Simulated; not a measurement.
Single-point calculation, with input and output: SiH3ClO

The run: single-point calculation of SiH3ClO. Method and program: RKS PBE-QIDH (frozen core)/def2-TZVPP.

The geometry comes from this level: PBE0-D4/def2-TZVP.

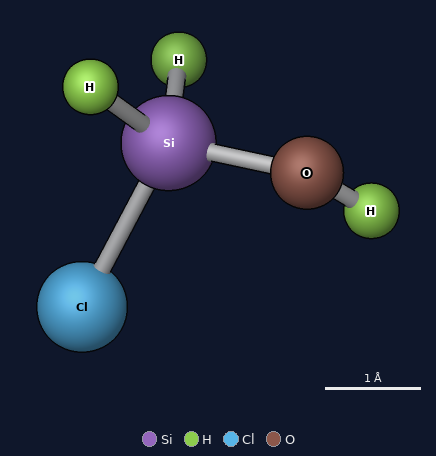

**Figure 1.** The structure (ball-and-stick view, seen at a tilt). Bond lengths as drawn: Cl–Si 2.06 Å, H–O 0.96 Å, H–Si 1.47 to 1.48 Å and O–Si 1.63 Å.

## Summary

| quantity | value |
| --- | --- |
| outcome | converged |
| total energy | −22486.0219 eV |
| mean-field energy | −22480.3723 eV |
| SCF solution under orbital rotations | stable |
| hardware | 4 threads of Intel Xeon @ 2.50GHz, 180 GiB of memory available, shared host |
| wall time | 3.9 s (CPU time 12 s) |
| peak memory | 0.52 GiB |

## Input file
```yaml
crystal:
  periodic: [false, false, false]
  atoms:
    - {symbol: Si, position_ang: [-0.573216, 1.132460, -1.297537]}
    - {symbol: H, position_ang: [-1.629398, 0.358439, -0.620440]}
    - {symbol: H, position_ang: [-1.114446, 2.119896, -2.259455]}
    - {symbol: Cl, position_ang: [0.580593, -0.159192, -2.403933]}
    - {symbol: O, position_ang: [0.299031, 1.843371, -0.114580]}
    - {symbol: H, position_ang: [1.046309, 2.390573, -0.361041]}
basis:
  gaussian: {orbitals: def2-TZVPP}
hamiltonian: {xc: {name: PBE-QIDH}}
```

Launched with:
```bash
dft run in.yaml --threads 4 --pin off --events-out ev --progress --plain --max-ram 9574MiB
```

## Log
```
Functional definition: PBE-QIDH
  name "PBE-QIDH"
  cite "Brémond, Sancho-García, Pérez-Jiménez & Adamo, J. Chem. Phys. 141, 031101 (2014) doi:10.1063/1.4890314"
  cite "Perdew, Burke & Ernzerhof, Phys. Rev. Lett. 77, 3865 (1996) doi:10.1103/PhysRevLett.77.3865"
  parameter a = 3^(-1/3)
  parameter c = 1/3
  exchange = (1 - a)*pbe_x + a*exact_x
  correlation = (1 - c)*pbe_c + c*(mp2_os + mp2_ss)
925 factors; integrals over basis functions are off by at most 7.1e-4 eV
mean field evaluation 1: about -22477.6105 eV, gradient 4.0e1 eV
mean field evaluation 2: about -22477.7485 eV, gradient 4.0e1 eV
mean field evaluation 4: about -22480.3507 eV, gradient 2.2e0 eV
mean field evaluation 8: about -22480.3722 eV, gradient 1.3e-1 eV
mean field evaluation 16: about -22480.3723 eV, gradient 2.6e-5 eV
mean field -22480.37227706 eV, -826.1384434383 hartree, gradient 5.5e-6 eV, S^2 0.000000; 0 other end points of the search recorded, 0 dependent functions left out
11 core orbitals not correlated: weight in the atoms' cores, before any rotation towards them, 1.000 or more for the frozen orbitals, at most 0.000 for the correlated occupied ones
reference -22480.37228786 eV, -826.1384438353 hartree; 10, 10 occupied and 136, 136 virtual orbitals, 925 factors
second order -16.94871877 eV of doubles, -0.00000000 eV of singles
Total energy: -22486.02186079 eV, -826.3460618109 hartree
```
